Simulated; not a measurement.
# V_S in ZnS (F-43m), charge 0

How does the lattice of ZnS (F-43m) respond to V_S at charge 0, and which states lie at the filling edge? The model is a cell of 54 host atoms with 1 S taken out.

Program: an electronic-structure code. Level of theory: plane-wave PAW DFT, r2SCAN; relaxation and single points of a defect supercell. Results are calculated unless marked as measured.

### Step 1. The structure

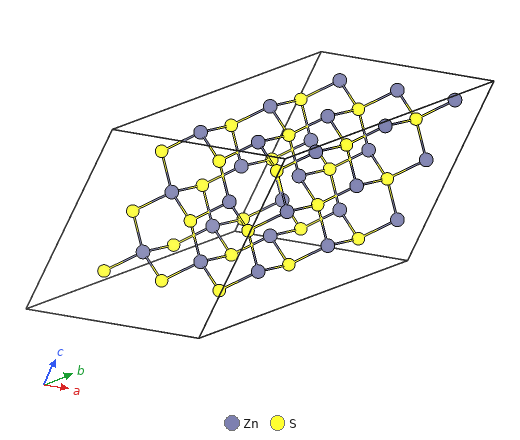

The starting structure, seen from a free direction (zinc blue, sulfur yellow).

The cell holds 53 atoms: 27 Zn and 26 S. Its edges and angles: a = 11.092 Å, b = 11.092 Å, c = 11.092 Å, α = 60.0°, β = 60.0°, γ = 60.0°. It derives from ZnS (space group F-43m). Nearest the centre at fractional (0.250, 0.583, 0.583): Zn34 at 2.26 Å, Zn16 at 2.26 Å, Zn28 at 2.26 Å, Zn32 at 2.26 Å, S15 at 3.70 Å, S11 at 3.70 Å, S47 at 3.70 Å, S6 at 3.70 Å.

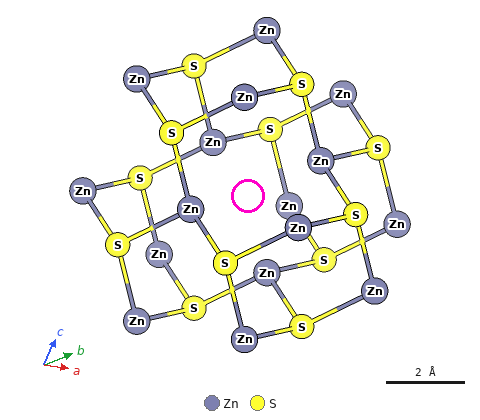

The atoms within 5 Å of the centre. A ring marks the centre wherever it is empty.

The host's dielectric constants go in as inputs: 6.09 for the electrons alone, 9.21 with the ions, computed on the host (DFPT, PBEsol, on the r2SCAN cell), and a cell off the functional's own equilibrium shifts the ionic part.

The relaxed host is scaled by −3.0 % along all axes; the dielectric constants are those of the unstrained host.

The cell's shortest repeat is 11.1 Å.

### Step 2. Geometry, r2SCAN

Each atom starts 0.05 Å or so off its site in a random direction: a symmetric start keeps its symmetry, and would miss off-centre moves and Jahn–Teller distortions. Forces are taken at one point at (¼, ¼, ¼).

The input, q0.relax/input.yaml:

```yaml
crystal:
  lattice:
    - [0.0, 7.84291917, 7.84291917]
    - [7.84291917, 0.0, 7.84291917]
    - [7.84291917, 7.84291917, 0.0]
  atoms:
    - { symbol: Zn, position: [0.0, 0.0, 0.0] }
    - { symbol: S, position: [0.25, 0.25, 0.25] }
    - { symbol: Zn, position: [0.0, 0.0, 0.33333333] }
    - { symbol: S, position: [0.25, 0.25, 0.58333333] }
    - { symbol: Zn, position: [0.0, 0.0, 0.66666667] }
    - { symbol: S, position: [0.25, 0.25, 0.91666667] }
    - { symbol: Zn, position: [0.0, 0.33333333, 0.0] }
    - { symbol: S, position: [0.25, 0.58333333, 0.25] }
    - { symbol: Zn, position: [0.0, 0.33333333, 0.33333333] }
    - { symbol: Zn, position: [0.0, 0.33333333, 0.66666667] }
    - { symbol: S, position: [0.25, 0.58333333, 0.91666667] }
    - { symbol: Zn, position: [0.0, 0.66666667, 0.0] }
    - { symbol: S, position: [0.25, 0.91666667, 0.25] }
    - { symbol: Zn, position: [0.0, 0.66666667, 0.33333333] }
    - { symbol: S, position: [0.25, 0.91666667, 0.58333333] }
    - { symbol: Zn, position: [0.0, 0.66666667, 0.66666667] }
    - { symbol: S, position: [0.25, 0.91666667, 0.91666667] }
    - { symbol: Zn, position: [0.33333333, 0.0, 0.0] }
    - { symbol: S, position: [0.58333333, 0.25, 0.25] }
    - { symbol: Zn, position: [0.33333333, 0.0, 0.33333333] }
    - { symbol: S, position: [0.58333333, 0.25, 0.58333333] }
    - { symbol: Zn, position: [0.33333333, 0.0, 0.66666667] }
    - { symbol: S, position: [0.58333333, 0.25, 0.91666667] }
    - { symbol: Zn, position: [0.33333333, 0.33333333, 0.0] }
    - { symbol: S, position: [0.58333333, 0.58333333, 0.25] }
    - { symbol: Zn, position: [0.33333333, 0.33333333, 0.33333333] }
    - { symbol: S, position: [0.58333333, 0.58333333, 0.58333333] }
    - { symbol: Zn, position: [0.33333333, 0.33333333, 0.66666667] }
    - { symbol: S, position: [0.58333333, 0.58333333, 0.91666667] }
    - { symbol: Zn, position: [0.33333333, 0.66666667, 0.0] }
    - { symbol: S, position: [0.58333333, 0.91666667, 0.25] }
    - { symbol: Zn, position: [0.33333333, 0.66666667, 0.33333333] }
    - { symbol: S, position: [0.58333333, 0.91666667, 0.58333333] }
    - { symbol: Zn, position: [0.33333333, 0.66666667, 0.66666667] }
    - { symbol: S, position: [0.58333333, 0.91666667, 0.91666667] }
    - { symbol: Zn, position: [0.66666667, 0.0, 0.0] }
    - { symbol: S, position: [0.91666667, 0.25, 0.25] }
    - { symbol: Zn, position: [0.66666667, 0.0, 0.33333333] }
    - { symbol: S, position: [0.91666667, 0.25, 0.58333333] }
    - { symbol: Zn, position: [0.66666667, 0.0, 0.66666667] }
    - { symbol: S, position: [0.91666667, 0.25, 0.91666667] }
    - { symbol: Zn, position: [0.66666667, 0.33333333, 0.0] }
    - { symbol: S, position: [0.91666667, 0.58333333, 0.25] }
    - { symbol: Zn, position: [0.66666667, 0.33333333, 0.33333333] }
    - { symbol: S, position: [0.91666667, 0.58333333, 0.58333333] }
    - { symbol: Zn, position: [0.66666667, 0.33333333, 0.66666667] }
    - { symbol: S, position: [0.91666667, 0.58333333, 0.91666667] }
    - { symbol: Zn, position: [0.66666667, 0.66666667, 0.0] }
    - { symbol: S, position: [0.91666667, 0.91666667, 0.25] }
    - { symbol: Zn, position: [0.66666667, 0.66666667, 0.33333333] }
    - { symbol: S, position: [0.91666667, 0.91666667, 0.58333333] }
    - { symbol: Zn, position: [0.66666667, 0.66666667, 0.66666667] }
    - { symbol: S, position: [0.91666667, 0.91666667, 0.91666667] }
  host:
    repeats: [3, 3, 3]
    atoms:
      - { symbol: Zn, position: [0.0, 0.0, 0.0] }
      - { symbol: S, position: [0.75, 0.75, 0.75] }
basis:
  ecutwfc: 500
  xc_grid: 2
hamiltonian:
  xc: r2scan
  pseudopotentials: { kind: paw, paw: { folder: soft_1 } }
kpoints:
  mp_grid: { grid: [1, 1, 1], shift: [0.25, 0.25, 0.25] }
scf:
  occupations: { method: fixed }
  max_iter: 80
output:
  forces: true
  charged_corrections:
    epsilon: 6.09
    static_epsilon: 9.21
    defect_position: [0.25, 0.583333, 0.583333]
relax:
  f_tol: 0.02
  max_steps: 80
  random_displacement: { amplitude: 0.05, seed: 5641 }
checkpoint:
  write: "../q0.relax.run"
  compress: false
  write_wavefunctions: true
  write_every: 100000
```

Command:

```bash
> dft run input.yaml --threads 4 --pin off --max-ram 15073MiB --backend cpu --events-out ev --progress --plain --runs-dir out
```

Numbers of over 12 decimals in the logs are rounded to 6 here.

What it wrote:

```text
[... repeated set-up lines and file paths are left out, and long positions are rounded to six places ...]
Engine: dft, aarch64-unknown-linux-gnu
Pseudopotentials: kind: paw
Pseudopotential: Zn, paw, valence charge 12, recommended cutoff 500 eV (meta_gga), soft_1/Zn.paw
Pseudopotential: S, paw, valence charge 6, recommended cutoff 500 eV (meta_gga), soft_1/S.paw
Functional definition: r2SCAN
  parameter k0 = 0.174
  parameter k1 = 0.065
  parameter a1 = 4.9479
  exchange = r2scan_x(k0 = k0, k1 = k1, a1 = a1)
  correlation = r2scan_c
Crystal: 53 atoms, lattice volume = 964.858 Å³
Basis set: ecut = 500 eV, 24357 PW (Γ), exchange–correlation on 162×162×162 points (8 copies of the dense FFT grid, shifted against one another)
Bands: 293, of which v1, the nominal top of the filled ones, is band 240 counted from 1 (239 counted from 0)
Symmetry: 1 space group operations
k-points: 1
Non-local potential: Zn, projectors of the file, l = 0: 2, l = 1: 2, l = 2: 3, l = 3: 1
Non-local potential: S, projectors of the file, l = 0: 2, l = 1: 2, l = 2: 1
PAW form: soft (Blöchl's): semilocal exchange-correlation on the pseudo side does not see the compensation charge
PAW frozen core: Zn, regenerated for the run's functional (the file was generated under x = pbe(κ = 0.804, μ = 0.219515), c = pbe(β = 0.066725))
PAW frozen core: S, regenerated for the run's functional (the file was generated under x = pbe(κ = 0.804, μ = 0.219515), c = pbe(β = 0.066725))
PAW one-centre angular grid: Zn, 590 points (default); XC on 160 Gauss nodes
PAW one-centre angular grid: S, 302 points (default); XC on 160 Gauss nodes
Initial density: superposition of atomic densities (chi_scale 0.1, normalization cell, long waves kept (reshape's long-wave potential 0.16 eV rms))
Initial wavefunctions: pseudopotential atomic-orbital guess
Functional: x = r2scan, c = r2scan; τ floored in thin density (d = 2e-4 eV/Å³)
SCF iter   1: F=—  HF=-113388.784326 eV  |F-HF|=—  |Δ(HF+E_count)|=         —  Δρ=5.28e-2  dr2=1.56e1  dr2_τ=5.35e-1  ethr=3.10e-3  ⟨swp⟩=5.0  Hψ=1071  notcnv=0  defer=49
preconditioner: auto → Resta (q_TF=auto, 2.429 Å⁻¹)  ε∞=5.6  [insulator: Δε(μ)=2.594 eV  Ē_g=12.229 eV  n_scr=258 (ndim 8)  ℏωp=26.2 eV  f_vac=0.001  ε∞_Penn≈5.6]
SCF iter   2: F=—  HF=-113387.635220 eV  |F-HF|=—  |Δ(HF+E_count)|=    1.15e0  Δρ=1.99e-2  dr2=3.27e0  dr2_τ=3.86e-2  ethr=3.10e-3  ⟨swp⟩=2.0  Hψ=537  notcnv=0  defer=49
SCF iter   3: F=—  HF=-113387.910596 eV  |F-HF|=—  |Δ(HF+E_count)|=   2.75e-1  Δρ=1.39e-2  dr2=1.26e0  dr2_τ=1.36e-2  ethr=6.82e-4  ⟨swp⟩=2.0  Hψ=462  notcnv=0  defer=51
SCF iter   4: F=—  HF=-113387.790662 eV  |F-HF|=—  |Δ(HF+E_count)|=   1.20e-1  Δρ=4.19e-3  dr2=1.10e-1  dr2_τ=1.16e-3  ethr=2.62e-4  ⟨swp⟩=3.0  Hψ=550  notcnv=0  defer=49
SCF iter   5: F=—  HF=-113387.809263 eV  |F-HF|=—  |Δ(HF+E_count)|=   1.86e-2  Δρ=1.39e-3  dr2=1.06e-2  dr2_τ=4.35e-4  ethr=2.29e-5  ⟨swp⟩=3.0  Hψ=465  notcnv=0  defer=51
SCF iter   6: F=—  HF=-113387.808332 eV  |F-HF|=—  |Δ(HF+E_count)|=   9.31e-4  Δρ=6.77e-4  dr2=2.55e-3  dr2_τ=2.65e-5  ethr=2.21e-6  ⟨swp⟩=2.0  Hψ=464  notcnv=0  defer=51
SCF iter   7: F=—  HF=-113387.808638 eV  |F-HF|=—  |Δ(HF+E_count)|=   3.05e-4  Δρ=2.69e-4  dr2=5.94e-4  dr2_τ=5.59e-6  ethr=5.31e-7  ⟨swp⟩=2.0  Hψ=508  notcnv=0  defer=51
SCF iter   8: F=—  HF=-113387.808661 eV  |F-HF|=—  |Δ(HF+E_count)|=   2.35e-5  Δρ=5.00e-5  dr2=1.80e-5  dr2_τ=3.62e-7  ethr=1.24e-7  ⟨swp⟩=2.0  Hψ=462  notcnv=0  defer=51
SCF iter   9: F=-113387.808662 eV  HF=-113387.808675 eV  |F-HF|=1.26e-5  |Δ(HF+E_count)|=   1.35e-5  Δρ=4.26e-5  dr2=9.57e-6  dr2_τ=9.21e-8  ethr=2.08e-9  ⟨swp⟩=5.0  Hψ=1231  notcnv=0
SCF 1 converged in 9 iterations: F = -113387.808662 eV  dr2 = 9.57e-6
  greatest PAW one-centre occupation: 0.983 electrons in one spin orbital (limit 2), on the Zn atom at site 33 (counted from 0), in its partial waves of l = 2
relax step   1: F+E_penalty+E_count = -113387.80866206 eV  Δ(F+E_penalty+E_count) = +0.000e0 eV  max|allowed force component| = 1.058e0 eV/Å  Δτ_max = 0.0000 Å  (9 SCF iters, dr2 threshold 1.00e-5 eV, accepted)
[... the SCF cycles and remarks between the steps are left out from here to the last step ...]
relax step   2: F+E_penalty+E_count = -113389.02379227 eV  Δ(F+E_penalty+E_count) = -1.215e0 eV  max|allowed force component| = 6.493e-1 eV/Å  Δτ_max = 0.1958 Å  (6 SCF iters, dr2 threshold 7.00e-5 eV, accepted)
relax step   3: F+E_penalty+E_count = -113389.58860311 eV  Δ(F+E_penalty+E_count) = -5.648e-1 eV  max|allowed force component| = 1.574e-1 eV/Å  Δτ_max = 0.1954 Å  (7 SCF iters, dr2 threshold 2.64e-5 eV, accepted)
relax step   4: F+E_penalty+E_count = -113389.62539700 eV  Δ(F+E_penalty+E_count) = -3.679e-2 eV  max|allowed force component| = 4.964e-2 eV/Å  Δτ_max = 0.0759 Å  (7 SCF iters, dr2 threshold 1.55e-6 eV, accepted)
relax step   5: F+E_penalty+E_count = -113389.62783558 eV  Δ(F+E_penalty+E_count) = -2.439e-3 eV  max|allowed force component| = 3.834e-2 eV/Å  Δτ_max = 0.0597 Å  (8 SCF iters, accepted)
relax step   6: F+E_penalty+E_count = -113389.62900501 eV  Δ(F+E_penalty+E_count) = -1.169e-3 eV  max|allowed force component| = 2.219e-2 eV/Å  Δτ_max = 0.0147 Å  (7 SCF iters, accepted)
relax step   7: F+E_penalty+E_count = -113389.62891822 eV  Δ(F+E_penalty+E_count) = +8.679e-5 eV  max|allowed force component| = 2.655e-2 eV/Å  Δτ_max = 0.0207 Å  (7 SCF iters, rejected (line search))
SCF iter   1: F=—  HF=-113389.622962 eV  |F-HF|=—  |Δ(HF+E_count)|=         —  Δρ=4.98e-4  dr2=1.14e-3  dr2_τ=6.65e-3  ethr=2.52e-6  ⟨swp⟩=6.0  Hψ=746  notcnv=0  defer=51
SCF iter   2: F=—  HF=-113389.629166 eV  |F-HF|=—  |Δ(HF+E_count)|=   6.20e-3  Δρ=2.87e-4  dr2=3.19e-4  dr2_τ=9.62e-6  ethr=2.38e-7  ⟨swp⟩=3.0  Hψ=779  notcnv=0  defer=51
SCF iter   3: F=—  HF=-113389.629282 eV  |F-HF|=—  |Δ(HF+E_count)|=   1.16e-4  Δρ=1.12e-4  dr2=6.27e-5  dr2_τ=1.45e-6  ethr=6.65e-8  ⟨swp⟩=2.0  Hψ=307  notcnv=0  defer=50
SCF iter   4: F=—  HF=-113389.629799 eV  |F-HF|=—  |Δ(HF+E_count)|=   5.17e-4  Δρ=2.20e-5  dr2=4.61e-6  dr2_τ=8.31e-8  ethr=1.31e-8  ⟨swp⟩=2.0  Hψ=484  notcnv=0  defer=49
SCF iter   5: F=—  HF=-113389.629799 eV  |F-HF|=—  |Δ(HF+E_count)|=   2.85e-7  Δρ=1.43e-5  dr2=1.79e-6  dr2_τ=2.59e-8  ethr=9.61e-10  ⟨swp⟩=2.0  Hψ=456  notcnv=0  defer=49
SCF iter   6: F=—  HF=-113389.629799 eV  |F-HF|=—  |Δ(HF+E_count)|=   2.61e-7  Δρ=4.20e-6  dr2=2.10e-7  dr2_τ=2.68e-9  ethr=3.73e-10  ⟨swp⟩=2.0  Hψ=456  notcnv=0  defer=49
SCF iter   7: F=-113389.629799 eV  HF=-113389.629799 eV  |F-HF|=3.39e-9  |Δ(HF+E_count)|=   8.70e-9  Δρ=1.65e-6  dr2=3.53e-8  dr2_τ=3.51e-10  ethr=2.08e-11  ⟨swp⟩=5.0  Hψ=1018  notcnv=0
SCF 8 converged in 7 iterations: F = -113389.629799 eV  dr2 = 3.53e-8
relax step   8: F+E_penalty+E_count = -113389.62979869 eV  Δ(F+E_penalty+E_count) = -7.937e-4 eV  max|allowed force component| = 3.005e-3 eV/Å  Δτ_max = 0.0080 Å  (7 SCF iters, accepted)
NSCF: frozen V_eff on 1 k-points
the band table was solved once a step of the walk had ended and its energy, with any forces and stress, was formed, with the checks that follow a solve (1296 applications of the Hamiltonian). They found nothing against the state; [...]
iter 1 solved again at ethr=7.36e-12 eV; its pass at ethr=3.10e-3 eV (dr2=3.53e-8 eV) is discarded
SCF iter   1: F=—  HF=-113389.629799 eV  |F-HF|=—  |Δ(HF+E_count)|=         —  Δρ=1.65e-6  dr2=3.52e-8  dr2_τ=3.49e-10  ethr=7.36e-12  ⟨swp⟩=1.0  Hψ=813  notcnv=0
SCF iter   2: F=-113389.629799 eV  HF=-113389.629799 eV  |F-HF|=7.28e-11  |Δ(HF+E_count)|=  1.16e-10  Δρ=1.04e-6  dr2=1.49e-8  dr2_τ=8.81e-11  ethr=7.34e-12  ⟨swp⟩=4.0  Hψ=809  notcnv=0
SCF 9 converged in 2 iterations: F = -113389.629799 eV  dr2 = 1.49e-8
NSCF: frozen V_eff on 1 k-points
the band table was solved once a step of the walk had ended and its energy, with any forces and stress, was formed, with the checks that follow a solve (896 applications of the Hamiltonian). They found nothing against the state; [...]
SCF converged after 2 iterations
Free energy (F): -113389.629799 eV
Harris-Foulkes:  -113389.629799 eV  (|F-HF|=7.28e-11)
Internal energy: -113389.629799 eV  (E = F + TS)
E sigma→0 (E₀):  -113389.629799 eV
Fermi energy:    6.545784 eV
--- Per-component energies (eV) ---
  E_band       = 322.655881
  E_kinetic    = 6762.854444
  E_local      = -59674.374457  (includes V_loc(G=0)·N_el)
  E_nonlocal   = 23193.566242
  E_hartree    = 22815.550750
  E_xc         = -4098.876326
  E_vxc        = -3740.726975  (∫ρ·V_xc dr)
  E_paw        = -67776.336615  (= ΣΔE_a)
  E_vpaw       = -12031.132654  (= ΣTr[D̂ρ^β])
  E_aug_tail   = 0.002027  (compensation charges beyond the density's cutoff)
  E_vtau       = 181.366226  (kinetic-family band-sum trace: ∫τ·v_τ [+ j·A + Jᵃ·Aᵃ] dr)
  E_ewald      = -34604.231274
  E_core_change = -7.784590  (= ΣΔE_core)
  E_smearing   = -0.000000  (= −TS)
  E_closure    = 0.000000  (closes the sum)
  Σ components = -113389.629799   (vs F -113389.629799, Δ=0.00e0)
--- Forces (eV/Å), atoms counted from 1 ---
  atom   1  Zn    -0.00016952     0.00052110     0.00047339
  atom   2  S     -0.00122103    -0.00234477     0.00059295
  [... 1 atom left out ...]
  atom   4  S     -0.00117508    -0.00091220     0.00146167
  [... 3 atoms left out ...]
  atom   8  S      0.00116014     0.00156057    -0.00005080
  [... 4 atoms left out ...]
  atom  13  S     -0.00061799    -0.00021577     0.00038156
  [... 1 atom left out ...]
  atom  15  S     -0.00146791     0.00034250     0.00049899
  atom  16  Zn    -0.00110892    -0.00001016     0.00001131
  [... 4 atoms left out ...]
  atom  21  S     -0.00007318     0.00201185    -0.00018404
  [... 3 atoms left out ...]
  atom  25  S     -0.00045369    -0.00072599     0.00175782
  [... 2 atoms left out ...]
  atom  28  Zn     0.00037807    -0.00096647     0.00046203
  [... 3 atoms left out ...]
  atom  32  Zn     0.00003484     0.00030981     0.00109673
  [... 1 atom left out ...]
  atom  34  Zn     0.00047728     0.00017819    -0.00044030
  [... 19 atoms left out ...]
  max |Σ_I F_I| component: 1.23e-3 eV/Å
--- Band table (eV) ---
  k-point 0: bands = ["-7.5664", "-7.1231", "-6.8984", "-6.8983", [... 285 left out ...] "13.9106", "14.0102", "14.0102", "14.0554"]
--- Relaxed structure (8 steps of the walk, 7 accepted, 0 SCFs on fresh bases) ---
  F+E_penalty+E_count = -113389.62979869 eV   max|allowed force component| = 3.005e-3 eV/Å
  atoms:
    - { symbol: Zn, position: [-0.001479, 0.000564, 0.000380] }
    - { symbol: S, position: [0.250308, 0.250895, 0.250775] }
    [... 1 atom left out ...]
    - { symbol: S, position: [0.252435, 0.256163, 0.586320] }
    [... 3 atoms left out ...]
    - { symbol: S, position: [0.252432, 0.586509, 0.255972] }
    [... 4 atoms left out ...]
    - { symbol: S, position: [0.251582, 0.908217, 0.255864] }
    [... 1 atom left out ...]
    - { symbol: S, position: [0.251533, 0.907042, 0.585455] }
    - { symbol: Zn, position: [0.044156, 0.652900, 0.652708] }
    [... 4 atoms left out ...]
    - { symbol: S, position: [0.574215, 0.256005, 0.585427] }
    [... 3 atoms left out ...]
    - { symbol: S, position: [0.574135, 0.585635, 0.255877] }
    [... 2 atoms left out ...]
    - { symbol: Zn, position: [0.318841, 0.378195, 0.652709] }
    [... 3 atoms left out ...]
    - { symbol: Zn, position: [0.318721, 0.652803, 0.378227] }
    [... 1 atom left out ...]
    - { symbol: Zn, position: [0.316956, 0.650975, 0.650783] }
    [... 19 atoms left out ...]
```

Run time: 3.2 min. Hardware: 4 threads of Arm Neoverse V2, shared host; peak memory 2.2 GiB; 12 min of CPU time.

The steps of the relaxation:

```tsv
step	energy less that of the first step (eV)	largest force component (eV/Å)
1	0.0000	1.0582
2	-1.2151	0.6493
3	-1.7799	0.1574
4	-1.8167	0.0496
5	-1.8192	0.0383
6	-1.8203	0.0222
7	-1.8203	0.0266
8	-1.8211	0.0030
```

Relaxation step 7 was tried and not accepted.

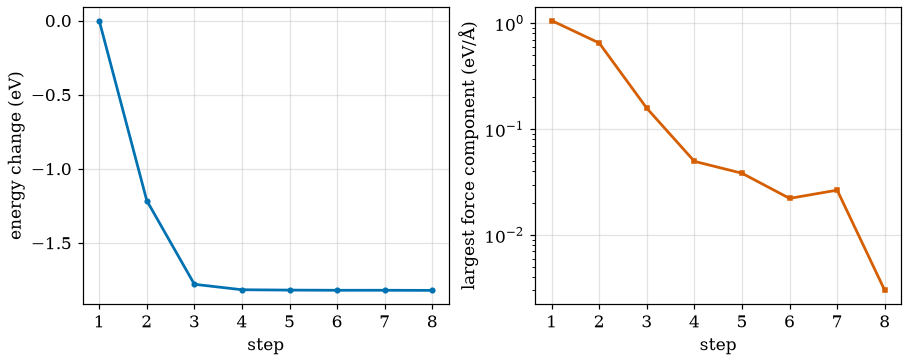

Energy and largest force along the relaxation.

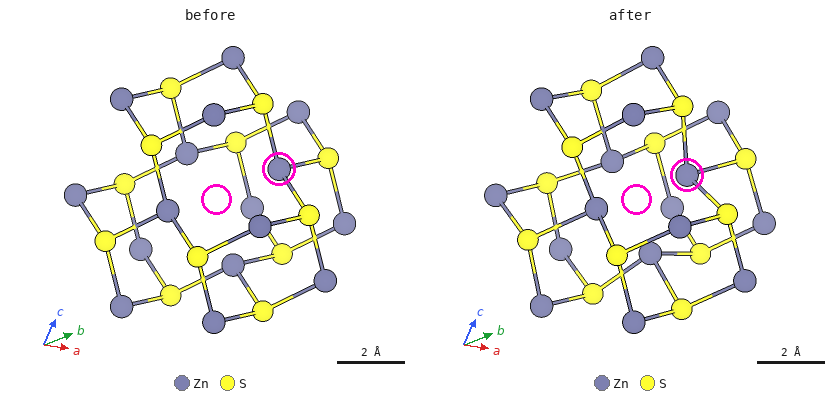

Before and after: the atoms that start within 5 Å of the centre. Zn34, which moves most, is ringed if it is among them. A ring with no atom in it marks the empty centre.

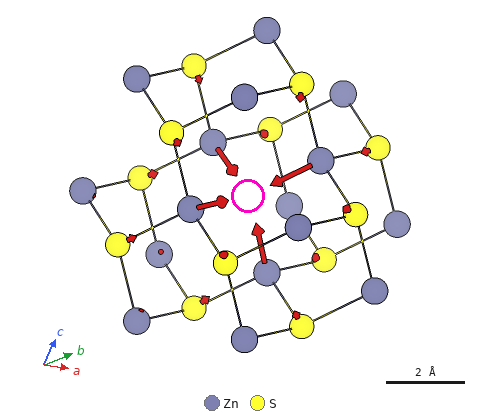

Displacements in the relaxation from the typed sites near the centre, exaggerated, the mean shift taken out; the longest in the cell stands for 0.44 Å. A ring marks the centre wherever it is empty.

The atoms that moved most (Å, from the sites as typed, ahead of the random displacement, the mean shift of all atoms taken out):

```tsv
atom	dx	dy	dz	length
Zn34	-0.253	-0.253	-0.253	0.438
Zn32	0.238	0.237	-0.225	0.404
Zn16	-0.223	0.237	0.237	0.403
Zn28	0.237	-0.223	0.237	0.402
S45	0.043	0.066	0.066	0.103
S4	0.066	0.042	0.066	0.103
S8	0.066	0.066	0.043	0.103
S11	-0.065	-0.065	0.029	0.096
```

The largest force component ends at 0.0030 eV/Å, within the tolerance of 0.02 eV/Å. The energy fell by 1.82 eV, counted from the randomly displaced start.

Neighbours of the ideal centre at the end:

```tsv
atom	distance (Å)
Zn34	1.830
Zn32	1.858
Zn28	1.858
Zn16	1.864
S4	3.599
S8	3.600
S45	3.603
S27	3.607
S11	3.610
S15	3.611
S21	3.613
S25	3.614
S6	3.616
S13	3.618
S47	3.621
S51	3.622
```

[end of part 1 of 2]

[Logs are printed without paths, hosts, clocks, repeated set-up lines and the standing remarks that a program may print on its own settings, such as how far it seeks lower states.]

[Hosts, paths, dates, database ids (printed as entryN), source tags and the programs' standing remarks are cut or masked in the printed files.]

[A defect's name tells the site on which it was built; relaxed atoms can leave that site.]

[For some hosts the program warned that the k-mesh of the response run may be too coarse for force constants and the static dielectric constant; such warnings are not shown here.]
